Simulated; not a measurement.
# Lattice dynamics of LiPd (Pm-3m)

Wanted: phonon frequencies of LiPd (Pm-3m) and what follows from them.

Calculated with an electronic-structure code; DFT PBEsol, scalar-relativistic, plane waves, PAW; PAW set soft_1.

**1. Starting point**

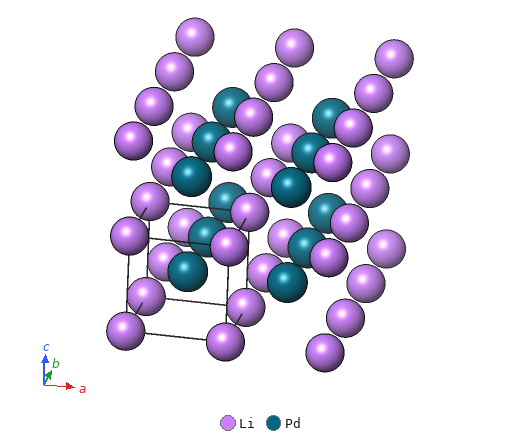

The cell as given, slightly off an axis (lithium purple, palladium blue). 2×3×2 cells are drawn. Some periodic images of atoms are drawn too.

Structure file:

```cif
data_structure
_symmetry_space_group_name_H-M 'P 1'
_symmetry_Int_Tables_number 1
_cell_length_a 2.9770
_cell_length_b 2.9770
_cell_length_c 2.9770
_cell_angle_alpha 90.000
_cell_angle_beta 90.000
_cell_angle_gamma 90.000
_cell_volume 26.38
loop_
_atom_site_label
_atom_site_type_symbol
_atom_site_fract_x
_atom_site_fract_y
_atom_site_fract_z
_atom_site_occupancy
Li1 Li 0.00000 0.00000 0.00000 1
Pd2 Pd 0.50000 0.50000 0.50000 1
```

**2. Bringing the structure to rest**

Harmonic phonons are second derivatives at a point where the forces vanish, and they are wanted at zero stress, so atoms and cell are relaxed first.

The input, input.yaml:

```yaml
crystal:
  lattice:
    - [2.977, 0.0, 0.0]
    - [0.0, 2.977, 0.0]
    - [0.0, 0.0, 2.977]
  atoms:
    - { symbol: Li, position: [0.0, 0.0, 0.0] }
    - { symbol: Pd, position: [0.5, 0.5, 0.5] }
kpoints:
  mp_grid: { grid: [14, 14, 14] }
hamiltonian:
  xc: pbesol
  pseudopotentials: { kind: paw, paw: { folder: soft_1 }, xc_functional: pbe }
scf:
  occupations: { method: gaussian, width: 0.1 }
output:
  forces: true
  stress: true
  eigenvalues: true
relax:
  adjacent_minimum: "off"
  f_tol: 0.005
  max_steps: 80
  cell: { stress_tol: 0.05 }
```

Command:

```
$ dft run input.yaml --threads 4 --pin off --max-ram 10240MiB --backend cpu --events-out ev --progress --plain --runs-dir out
```

Numbers of over 12 decimals in the logs are rounded to 6 here.

What it wrote:

```text
Engine: dft, aarch64-unknown-linux-gnu
Pseudopotentials: kind: paw
Pseudopotential: Li, paw, valence charge 3, recommended cutoff 420 eV (normal), soft_1/Li.paw
Pseudopotential: Pd, paw, valence charge 18, recommended cutoff 420 eV (normal), soft_1/Pd.paw
Functional definition: PBEsol
  exchange = pbesol_x
  correlation = pbesol_c
Crystal: 2 atoms, lattice volume = 26.384 Å³
Basis set: ecut = 420 eV, 485 PW (Γ), exchange–correlation on 40×40×40 points (8 copies of the dense FFT grid, shifted against one another)
Bands: 15, of which v1, the nominal top of the filled ones, is band 11 counted from 1 (10 counted from 0)
Symmetry: 48 space group operations
Space group: Pm-3m (ITA 221), of the structure as read, at distance tolerance 3.0e-5 Å
k-points: 120 of 2744
Non-local potential: Li, projectors of the file, l = 0: 3, l = 1: 2, l = 2: 1
Non-local potential: Pd, projectors of the file, l = 0: 2, l = 1: 2, l = 2: 2, l = 3: 1
PAW form: soft (Blöchl's): semilocal exchange-correlation on the pseudo side does not see the compensation charge
PAW frozen core: Pd, regenerated for the run's functional, and the local potential with it (the file was generated under x = pbe(κ = 0.804, μ = 0.219515), c = pbe(β = 0.066725))
PAW one-centre angular grid: Li, 110 points (default); XC on 64 Gauss nodes
PAW one-centre angular grid: Pd, 590 points (default); XC on 64 Gauss nodes
Initial density: superposition of atomic densities (chi_scale 0.1, normalization cell, long waves kept (reshape's long-wave potential 0.00 eV rms))
Initial wavefunctions: pseudopotential atomic-orbital guess
Functional: x = pbesol(κ = 0.804, μ = 0.123457), c = pbesol(β = 0.046)
SCF iter   1: F=—  HF=-7113.819764 eV  |F-HF|=—  |Δ(HF+E_count)|=         —  Δρ=2.28e-1  dr2=1.88e1  ethr=3.10e-3  ⟨swp⟩=5.4  Hψ=8079  notcnv=0
preconditioner: auto → none  [metal: Δε(μ)=0.015 eV  Ē_g=9.179 eV  σ=0.100 eV  W_gap=0.08  n_scr=6 (ndim 8)  ℏωp=24.0 eV  f_vac=0.000  D(μ)=2.12/eV (n_scr^D=26)  sad-step TF]
SCF iter   2: F=—  HF=-7111.911149 eV  |F-HF|=—  |Δ(HF+E_count)|=    1.91e0  Δρ=1.44e-1  dr2=8.01e0  ethr=3.10e-3  ⟨swp⟩=2.5  Hψ=3879  notcnv=0  defer=40
SCF iter   3: F=—  HF=-7110.446500 eV  |F-HF|=—  |Δ(HF+E_count)|=    1.46e0  Δρ=2.57e-2  dr2=2.11e-1  ethr=3.10e-3  ⟨swp⟩=3.0  Hψ=3358  notcnv=0  defer=40
SCF iter   4: F=—  HF=-7110.409915 eV  |F-HF|=—  |Δ(HF+E_count)|=   3.66e-2  Δρ=2.71e-3  dr2=1.68e-3  ethr=1.00e-3  ⟨swp⟩=2.1  Hψ=3227  notcnv=0  defer=51
SCF iter   5: F=—  HF=-7110.409694 eV  |F-HF|=—  |Δ(HF+E_count)|=   2.21e-4  Δρ=7.00e-4  dr2=9.71e-5  ethr=8.02e-6  ⟨swp⟩=2.3  Hψ=2440  notcnv=0  defer=51
SCF iter   6: F=—  HF=-7110.409628 eV  |F-HF|=—  |Δ(HF+E_count)|=   6.57e-5  Δρ=9.85e-5  dr2=1.07e-6  ethr=4.63e-7  ⟨swp⟩=1.4  Hψ=1912  notcnv=0  defer=51
SCF iter   7: F=-7110.409628 eV  HF=-7110.409628 eV  |F-HF|=1.35e-9  |Δ(HF+E_count)|=   3.05e-7  Δρ=3.79e-6  dr2=2.13e-9  ethr=4.76e-10  ⟨swp⟩=6.5  Hψ=8385  notcnv=0
SCF 1 converged in 7 iterations: F = -7110.409628 eV  dr2 = 2.13e-9
  greatest PAW one-centre occupation: 1.000 electrons in one spin orbital (limit 2), on the Li atom at site 0 (counted from 0), in its partial waves of l = 0
relax step   1: F+E_penalty+E_count = -7110.40962794 eV  Δ(F+E_penalty+E_count) = +0.000e0 eV  max|allowed force component| = 2.777e-29 eV/Å  Δτ_max = 0.0000 Å  P = -3.013 GPa  Ω = 26.384 Å³  (7 SCF iters, dr2 threshold 1.00e-7 eV, accepted)
Crystal: 2 atoms, lattice volume = 25.383 Å³
Initial density: handed on by an earlier stage of this run
Initial wavefunctions: those handed on with the density
iter 1 solved again at ethr=1.06e-4 eV; its pass at ethr=3.10e-3 eV (dr2=2.22e-2 eV) is discarded
SCF iter   1: F=—  HF=-7110.423723 eV  |F-HF|=—  |Δ(HF+E_count)|=         —  Δρ=7.50e-3  dr2=2.03e-2  ethr=1.06e-4  ⟨swp⟩=1.0  Hψ=10964  notcnv=0
preconditioner: auto → none  [metal: Δε(μ)=0.013 eV  Ē_g=10.785 eV  σ=0.100 eV  W_gap=0.07  n_scr=6 (ndim 8)  ℏωp=24.4 eV  f_vac=0.000  D(μ)=0.87/eV (n_scr^D=6)]
SCF iter   2: F=—  HF=-7110.420186 eV  |F-HF|=—  |Δ(HF+E_count)|=   3.54e-3  Δρ=2.54e-3  dr2=2.52e-3  ethr=9.64e-5  ⟨swp⟩=1.0  Hψ=1801  notcnv=0
SCF iter   3: F=—  HF=-7110.419601 eV  |F-HF|=—  |Δ(HF+E_count)|=   5.85e-4  Δρ=5.48e-4  dr2=1.22e-4  ethr=1.20e-5  ⟨swp⟩=1.1  Hψ=1809  notcnv=0
SCF iter   4: F=—  HF=-7110.419578 eV  |F-HF|=—  |Δ(HF+E_count)|=   2.28e-5  Δρ=8.96e-5  dr2=6.25e-7  ethr=5.79e-7  ⟨swp⟩=2.2  Hψ=2175  notcnv=0
iter 5 did not close the SCF: its close was put off for the readings that it lacked (scf_convergence_deferred on its scf_iter line)
SCF iter   5: F=-7110.419579 eV  HF=-7110.419579 eV  |F-HF|=9.71e-10  |Δ(HF+E_count)|=   3.44e-7  Δρ=4.80e-6  dr2=3.12e-9  ethr=2.98e-9  ⟨swp⟩=2.1  Hψ=2380  notcnv=0
SCF iter   6: F=-7110.419579 eV  HF=-7110.419579 eV  |F-HF|=7.28e-12  |Δ(HF+E_count)|=  6.95e-10  Δρ=3.30e-7  dr2=1.18e-11  ethr=1.48e-11  ⟨swp⟩=1.1  Hψ=5362  notcnv=0
SCF 2 converged in 6 iterations: F = -7110.419579 eV  dr2 = 1.18e-11
relax step   2: F+E_penalty+E_count = -7110.41957875 eV  Δ(F+E_penalty+E_count) = -9.951e-3 eV  max|allowed force component| = 7.079e-30 eV/Å  Δτ_max = 0.0000 Å  P = -0.017 GPa  Ω = 25.383 Å³  energy of the carried Pulay correction = +1.290e-4 eV  (6 SCF iters, dr2 threshold 2.00e-7 eV, accepted)
Initial wavefunctions: pseudopotential atomic-orbital guess (no wavefunctions were taken with the density)
iter 1 solved again at ethr=3.68e-9 eV; its pass at ethr=3.10e-3 eV (dr2=7.72e-7 eV) is discarded
SCF iter   1: F=—  HF=-7110.419426 eV  |F-HF|=—  |Δ(HF+E_count)|=         —  Δρ=5.03e-5  dr2=1.16e-7  ethr=3.68e-9  ⟨swp⟩=3.3  Hψ=13683  notcnv=0
preconditioner: auto → none  [metal: Δε(μ)=0.003 eV  Ē_g=10.850 eV  σ=0.100 eV  W_gap=0.02  n_scr=6 (ndim 8)  ℏωp=24.4 eV  f_vac=0.000  D(μ)=0.78/eV (n_scr^D=6)]
SCF iter   2: F=—  HF=-7110.419423 eV  |F-HF|=—  |Δ(HF+E_count)|=   3.87e-6  Δρ=2.21e-5  dr2=1.93e-8  ethr=5.53e-10  ⟨swp⟩=2.0  Hψ=2933  notcnv=0
SCF iter   3: F=—  HF=-7110.419423 eV  |F-HF|=—  |Δ(HF+E_count)|=   3.52e-8  Δρ=4.19e-6  dr2=6.22e-10  ethr=9.21e-11  ⟨swp⟩=2.4  Hψ=3097  notcnv=0
SCF iter   4: F=—  HF=-7110.419423 eV  |F-HF|=—  |Δ(HF+E_count)|=   1.96e-9  Δρ=5.65e-7  dr2=2.96e-11  ethr=2.96e-12  ⟨swp⟩=2.1  Hψ=2526  notcnv=0
iter 5 did not close the SCF: its close was put off for the readings that it lacked (scf_convergence_deferred on its scf_iter line)
SCF iter   5: F=-7110.419423 eV  HF=-7110.419423 eV  |F-HF|=9.09e-13  |Δ(HF+E_count)|=  4.18e-11  Δρ=3.02e-8  dr2=2.65e-13  ethr=1.00e-12  ⟨swp⟩=1.0  Hψ=1800  notcnv=0
SCF iter   6: F=-7110.419423 eV  HF=-7110.419423 eV  |F-HF|=0.00e0  |Δ(HF+E_count)|=    0.00e0  Δρ=7.13e-9  dr2=1.04e-14  ethr=1.00e-12  ⟨swp⟩=3.0  Hψ=5946  notcnv=0
SCF 3 converged in 6 iterations: F = -7110.419423 eV  dr2 = 1.04e-14
relax step   3: F+E_penalty+E_count = -7110.41942256 eV  Δ(F+E_penalty+E_count) = +1.562e-4 eV  max|allowed force component| = 1.837e-30 eV/Å  Δτ_max = 0.0000 Å  P = -0.008 GPa  Ω = 25.383 Å³  stress off target by 8.10e-3 GPa  SCF on the basis re-selected at this cell (its energy is not comparable with the rows above)  (6 SCF iters)
basis re-selected at this cell: Δ(F+E_penalty+E_count) = +1.562e-4 eV, ΔP = +0.008 GPa vs the last step (what re-selecting the basis moved, of the pressure what is left beyond the Pulay correction that the steps carried, after the strain that the cell walked since its last selection, with what the two solves' SCF thresholds leave and, on support functions, any second-order correction that the steps lacked; it is no m [...]
SCF converged after 6 iterations
Free energy (F): -7110.419423 eV
Harris-Foulkes:  -7110.419423 eV  (|F-HF|=0.00e0)
Internal energy: -7110.415529 eV  (E = F + TS)
E sigma→0 (E₀):  -7110.417476 eV
Entropy (-TS):   -0.003894 eV (-1.947 meV/atom)
Fermi energy:    12.272373 eV
--- Per-component energies (eV) ---
  E_band       = -317.206709
  E_kinetic    = 469.332232
  E_local      = -2473.387157  (includes V_loc(G=0)·N_el)
  E_nonlocal   = 353.585570
  E_hartree    = 982.930490
  E_xc         = -147.187897
  E_vxc        = -187.081543  (∫ρ·V_xc dr)
  E_paw        = -3769.138928  (= ΣΔE_a)
  E_vpaw       = -445.517287  (= ΣTr[D̂ρ^β])
  E_aug_tail   = 0.000490  (compensation charges beyond the density's cutoff)
  E_ewald      = -2526.852853
  E_core_change = 0.302525  (= ΣΔE_core)
  E_smearing   = -0.003894  (= −TS)
  E_closure    = -0.000000  (closes the sum)
  Σ components = -7110.419423   (vs F -7110.419423, Δ=0.00e0)
--- Forces (eV/Å), atoms counted from 1 ---
  atom   1  Li    -0.00000000    -0.00000000    -0.00000000
  atom   2  Pd    -0.00000000    -0.00000000     0.00000000
  max |Σ_I F_I| component: 3.69e-30 eV/Å
--- Stress (GPa, compression-positive) ---
       -0.008103       0.000000      -0.000000
        0.000000      -0.008103      -0.000000
       -0.000000      -0.000000      -0.008103
  P = ⅓ Tr σ = -0.0081 GPa (-0.081 kbar)
--- Band table (eV; the first three rows and the last of 120) ---
  k-point 0: bands = [... 7 lower, 8.7656, 11.4804, 11.4804, 11.4804, 21.3687, 21.3687, 21.3687, 27.5994]
  k-point 1: bands = [... 7 lower, 8.8183, 11.4173, 11.4173, 11.4853, 20.8968, 21.5301, 21.5301, 27.4936]
  k-point 2: bands = [... 7 lower, 8.9923, 11.2471, 11.2471, 11.4991, 19.7983, 21.9960, 21.9960, 27.1995]
  k-point 119: bands = [... 7 lower, 8.5999, 12.3289, 12.3289, 19.0119, 19.0119, 19.0119, 21.8666, 21.8666]
--- Relaxed structure (2 steps of the walk, 2 accepted, 1 SCFs on fresh bases) ---
  F+E_penalty+E_count = -7110.41942256 eV   max|allowed force component| = 1.837e-30 eV/Å   (the final SCF, on the basis selected at the relaxed cell)
  cell:  # Å, volume = 25.3830 Å³
    - [2.938876, 0, 0]
    - [0, 2.938876, 0.0]
    - [0, 0.0, 2.938876]
  atoms:
    - { symbol: Li, position: [0, 0, 0] }
    - { symbol: Pd, position: [0.5, 0.5, 0.5] }
```

Elapsed: 1.9 s, on 4 threads of Arm Neoverse V2, shared host; peak memory 0.34 GiB; 6.6 s of CPU time.

Relaxation path:

```
step  energy less that of the first step (eV)  largest force component (eV/Å)  pressure (GPa)  volume (Å³)
   1                                   0.0000                          0.0000           -3.01        26.38
   2                                  -0.0100                          0.0000           -0.02        25.38
  3*                                  -0.0098                          0.0000           -0.01        25.38
```

Relaxation steps marked * repeat the geometry before them on a plane-wave basis chosen anew for their cell, so energy and pressure can jump there.

The run keeps the 48 symmetry operations that it works with, so distortions that break them were not tested.

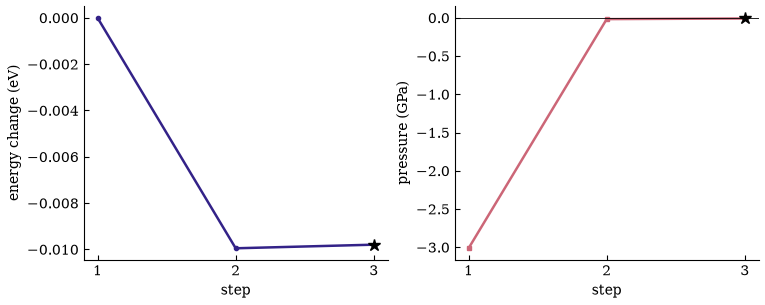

Energy and pressure along the relaxation. Stars mark steps on a basis chosen anew.

```
conventional cell, symmetrised  before  after  change
                         a (Å)   2.977  2.939  -1.3 %
                         b (Å)   2.977  2.939  -1.3 %
                         c (Å)   2.977  2.939  -1.3 %
              volume (Å³/atom)   13.19  12.69  -3.8 %
```

The relaxed structure:

```xyz
2
Lattice="2.9389 0.0000 0.0000 0.0000 2.9389 0.0000 0.0000 0.0000 2.9389" Properties=species:S:1:pos:R:3 pbc="T T T"
Li    0.0000    0.0000    0.0000
Pd    1.4694    1.4694    1.4694
```

Numbers from this step:

| Quantity | Value |
| --- | --- |
| pressure | -0.008103 GPa |
| volume per atom | 12.69 Å³ |
| gap on the k-mesh | 0 eV |

In this step the volume went from 13.19 to 12.69 Å³/atom.

**3. Tight relaxation**

Phonons need a cell at rest on their own settings, so the relaxation is repeated with tight tolerances on forces and stress, using the mesh and the filling of the phonon run that follows.

input.yaml, the sections that differ from step 2:

```yaml
crystal:
  lattice:
    - [2.9388759252, 0.0, 0.0]
    - [0.0, 2.9388759252, 0.0]
    - [0.0, 0.0, 2.9388759252]
  atoms:
    - { symbol: Li, position: [0.0, 0.0, 0.0] }
    - { symbol: Pd, position: [0.5, 0.5, 0.5] }
kpoints:
  mp_grid: { grid: [16, 16, 16] }
scf:
  occupations: { method: methfessel_paxton, width: 0.2 }
relax:
  adjacent_minimum: "off"
  f_tol: 0.001
  max_steps: 60
  cell: { stress_tol: 0.01 }
# hamiltonian, output: as in step 2
```

What it wrote:

```text
[...]
Crystal: 2 atoms, lattice volume = 25.383 Å³
Basis set: ecut = 420 eV, 485 PW (Γ), exchange–correlation on 40×40×40 points (8 copies of the dense FFT grid, shifted against one another)
Bands: 15, of which v1, the nominal top of the filled ones, is band 11 counted from 1 (10 counted from 0)
Symmetry: 48 space group operations
[...]
k-points: 165 of 4096
[...]
k-point 164: bands = [... 7 lower, 8.6069, 12.3395, 12.3395, 19.0246, 19.0246, 19.0246, 21.8809, 21.8809]
--- Relaxed structure (2 steps of the walk, 2 accepted, 1 SCFs on fresh bases) ---
[...]
cell:  # Å, volume = 25.3675 Å³
    - [2.938276, 0, 0]
    - [0, 2.938276, 0]
    - [0, 0, 2.938276]
  atoms:
    - { symbol: Li, position: [0, 0, 0] }
    - { symbol: Pd, position: [0.5, 0.5, 0.5] }
[key lines of the parts left out:]
SCF converged after 4 iterations
Free energy (F): -7110.419322 eV
Fermi energy:    12.273431 eV
P = ⅓ Tr σ = -0.0037 GPa (-0.037 kbar)
```

Wall time 2.3 s (4 threads); peak memory 0.36 GiB; 7.9 s of CPU time.

Little changed from the start: no atom moved by 0.005 Å and no cell edge by 0.1 %.

This step gave:

```
pressure        : -0.003684 GPa
volume per atom : 12.68 Å³
```

The forces vanish by symmetry and the pressure is -0.004 GPa, within the tolerances set. The cell now holds 12.68 Å³/atom.

**4. Modes at Γ**

The zone centre comes first: it holds the modes that light can see, as far as symmetry allows. No field response is asked, since the mesh shows no gap.

input.yaml, the sections that differ from step 3:

```yaml
crystal:
  lattice:
    - [2.9382761439, 0.0, 0.0]
    - [0.0, 2.9382761439, 0.0]
    - [0.0, 0.0, 2.9382761439]
  atoms:
    - { symbol: Li, position: [0.0, 0.0, 0.0] }
    - { symbol: Pd, position: [0.5, 0.5, 0.5] }
output:
  eigenvalues: true
phonons:
  method: dfpt
# kpoints, hamiltonian, scf: as in step 3
# relax: removed
```

What it wrote:

```text
[...]
Crystal: 2 atoms, lattice volume = 25.368 Å³
Basis set: ecut = 420 eV, 485 PW (Γ), exchange–correlation on 40×40×40 points (8 copies of the dense FFT grid, shifted against one another)
Bands: 15, of which v1, the nominal top of the filled ones, is band 11 counted from 1 (10 counted from 0)
Symmetry: 48 space group operations
k-points: 405 of 4096 (irreducible under 8 space group operations, time reversal used)
[...]
SCF iter   1: F=—  HF=-7113.814318 eV  |F-HF|=—  |Δ(HF+E_count)|=         —  Δρ=2.31e-1  dr2=1.82e1  ethr=3.10e-3  ⟨swp⟩=5.1  Hψ=26655  notcnv=0
[...]
SCF iter   8: F=-7110.419322 eV  HF=-7110.419322 eV  |F-HF|=0.00e0  |Δ(HF+E_count)|=  4.38e-10  S|Δr|=    0.00e0  Δρ=2.19e-7  dr2=8.56e-12  ethr=1.00e-12  ⟨swp⟩=5.4  Hψ=28106  notcnv=0
SCF 1 converged in 8 iterations: F = -7110.419322 eV  dr2 = 8.56e-12
[...]
DFPT response loops at Γ: preconditioner auto → Kerker (q_TF=auto, 2.644 Å⁻¹) (partly filled bands, converged f_vac=0.000); β = 1.00, the filter's whole step (`scf.mixing.beta` (0.50) is not read by the response loops under this deck's `scf.mixing.preconditioner`; to damp them name `kerker` or `kerker_dos`, under which they read `scf.mixing.beta`, and type it under 1.00, their step now; both keys bind the ground state too); Broyden in place of MSR1
SCF converged after 8 iterations
[...]
Free energy (F): -7110.419322 eV
[...]
Internal energy: -7110.419889 eV  (E = F + TS)
E sigma→0 (E₀):  -7110.419463 eV
Entropy (-TS):   0.000567 eV (0.284 meV/atom)
Fermi energy:    12.273432 eV
[...]
--- Band table (eV; the first three rows and the last of 405) ---
  k-point 0: bands = [... 7 lower, 8.7728, 11.4901, 11.4901, 11.4901, 21.3814, 21.3814, 21.3814, 27.6152]
  k-point 1: bands = [... 7 lower, 8.8130, 11.4414, 11.4414, 11.4939, 21.0134, 21.5054, 21.5054, 27.5337]
  k-point 2: bands = [... 7 lower, 8.9428, 11.3069, 11.3069, 11.5047, 20.1182, 21.8662, 21.8662, 27.3029]
  k-point 404: bands = [... 7 lower, 8.6069, 12.3395, 12.3395, 19.0246, 19.0246, 19.0246, 21.8809, 21.8809]
--- Phonons (Γ-DFPT): 2 representative perturbations + reference, on 405 of 4096 k-points (Σ response iterations 7) ---
  k mesh reduced under 8 symmetry operations, with k and −k counted as one. Each operation leaves every solved perturbation unchanged. A smaller set is not used because it would not reduce the number of displacements times k-points to solve
  ASR residual: 4.110e-5 → 0.000e0 eV/Å²; symmetrization residual: 1.549e-7 eV/Å²
  ASR residual per site (eV/Å²): 2.50e-5 4.11e-5
  Γ frequencies (cm⁻¹): 0.00 0.00 0.00 393.26 393.26 393.26
  non-analytic LO–TO correction: not included (Born effective charges unavailable; polar crystals: no LO–TO splitting at Γ)
```

Wall time 8 s (4 threads); peak memory 0.65 GiB.

Numbers from this step:

| Property | Result |
| --- | --- |
| sum-rule residual before enforcement | 4.11e-5 eV/Å² |
| point group | m-3m |
| highest optical mode at the zone centre (no LO-TO term) | 393.3 cm⁻¹ |
| lowest optical zone-centre mode | 393.3 cm⁻¹ |

Patterns of degenerate modes are one choice out of their space. The modes at Γ (shares of kinetic energy by element, %):

```
mode  frequency (cm⁻¹)  symmetry  Li %  Pd %
   1               0.0  acoustic     6    94
   2               0.0  acoustic     6    94
   3               0.0  acoustic     6    94
   4             393.3       T1u    94     6
   5             393.3       T1u    94     6
   6             393.3       T1u    94     6
```

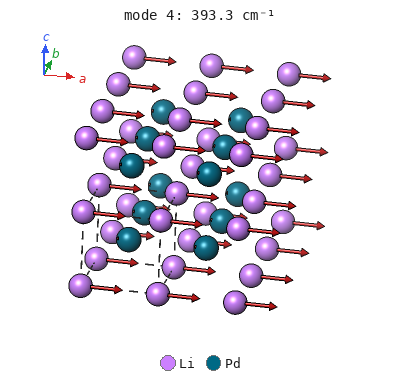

Displacement patterns of mode 4 at Γ; arrows are exaggerated. 2×3×2 cells are drawn. Some periodic images of atoms are drawn too.

Before it was imposed, the acoustic sum rule was missed by 4.1e-5 eV/Å². Small misses are needed for a sound result but don't prove that mesh and cutoff are converged. The lowest optical mode is real, 393 cm⁻¹.

(Part 1 of 2 ends here.)

[Logs are printed without paths, hosts, clocks, repeated set-up lines and the standing remarks that a program may print on its own settings, such as how far it seeks lower states.]

[Hosts, paths, dates, database ids (printed as entryN), source tags and the programs' standing remarks are cut or masked in the printed files.]
